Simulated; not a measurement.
Input of the run:

```
crystal:
  lattice:
    - [4.3542306468, 0.0, 0.0195299837]
    - [0.0, 12.960544778, 0.0]
    - [-0.095489198, 0.0, 6.1538791498]
  atoms:
    - { symbol: Sn, position: [0.7604355642, 0.5, 0.2405714198] }
    - { symbol: Sn, position: [0.2715466815, 0.3344375895, 0.7359620592] }
    - { symbol: Sn, position: [0.2699431689, 0.0, 0.7349556613] }
    - { symbol: Sn, position: [0.2715466815, 0.6655624105, 0.7359620592] }
    - { symbol: Pb, position: [0.7577392779, 0.168471809, 0.2437042783] }
    - { symbol: Pb, position: [0.7577392779, 0.831528191, 0.2437042783] }
    - { symbol: Se, position: [0.7253031381, 0.1670584834, 0.7519063228] }
    - { symbol: Se, position: [0.7253031381, 0.8329415166, 0.7519063228] }
    - { symbol: Se, position: [0.7294067894, 0.5, 0.7611382261] }
    - { symbol: Se, position: [0.2433975267, 0.338268182, 0.2665872883] }
    - { symbol: Se, position: [0.244257325, 0.0, 0.2680191246] }
    - { symbol: Se, position: [0.2433975267, 0.661731818, 0.2665872883] }
basis:
  ecutwfc: 420
kpoints:
  mp_grid: { grid: [8, 4, 6] }
  band_path:
    path:
      - [0.0, 0.0, 0.0]
      - [0.0, 0.5, 0.0]
      - [0.0, 0.5, 0.5]
      - [0.0, 0.0, 0.5]
      - [0.0, 0.0, 0.0]
      - [-0.5, 0.0, 0.5]
      - [-0.5, 0.5, 0.5]
      - [0.0, 0.5, 0.0]
      - [-0.5, 0.5, 0.0]
      - [-0.5, 0.0, 0.0]
      - [0.0, 0.0, 0.0]
    npoints: 10
hamiltonian:
  xc: pbe
scf:
  occupations: { method: gaussian, width: 0.01 }
  n_extra_bands: 30
output:
  forces: true
  stress: true
  eigenvalues: true
  populations: true
  dos: { projected: true, de: 0.02, nscf_kmesh: { grid: [10, 5, 8] } }
  bader: false
  write_density: true
  write_potential: true
  elf: true
  volumetric_format: npy
```

Run as:
```bash
dft run input.yaml --threads 4 --pin off --max-ram 8192MiB --backend cpu --events-out ev --progress --plain --runs-dir out
```

Predict the main features of the band structure and density of states. The path is Γ–Z–D–B–Γ–A–E–Z–C2–Y2–Γ.

A semiconductor. The gap along this path is 0.14 eV and direct: both edges lie between A and E. The top valence band spans 1.2 eV and the lowest conduction band 1.6 eV. The direct gaps are 1.70 eV at Z, 1.63 eV at Y2 and 0.27 eV at D. By projected weight, the top eV of the valence band is Se (60 %) and Sn (30 %); the bottom eV of the conduction band is Sn (50 %), Pb (25 %) and Se (25 %).

The structure is an invented one, so it need not be a known or stable phase. Spin-orbit coupling is left out, which matters for Pb.

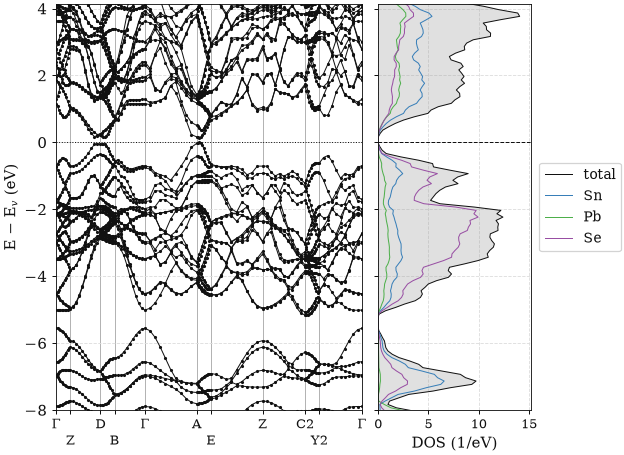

Band structure and density of states. Energies are counted from the top of the valence band. The path runs straight from each named point to the next. The partial curves are projected on Löwdin-orthogonalised atomic shells.

Cost: the PBE single point behind this (12 atoms in its input) took 3.8 min on 4 threads of Intel Xeon 6975P-C (Granite Rapids), with a peak memory of 4 GiB. The host was shared with other jobs. The program was a development build.
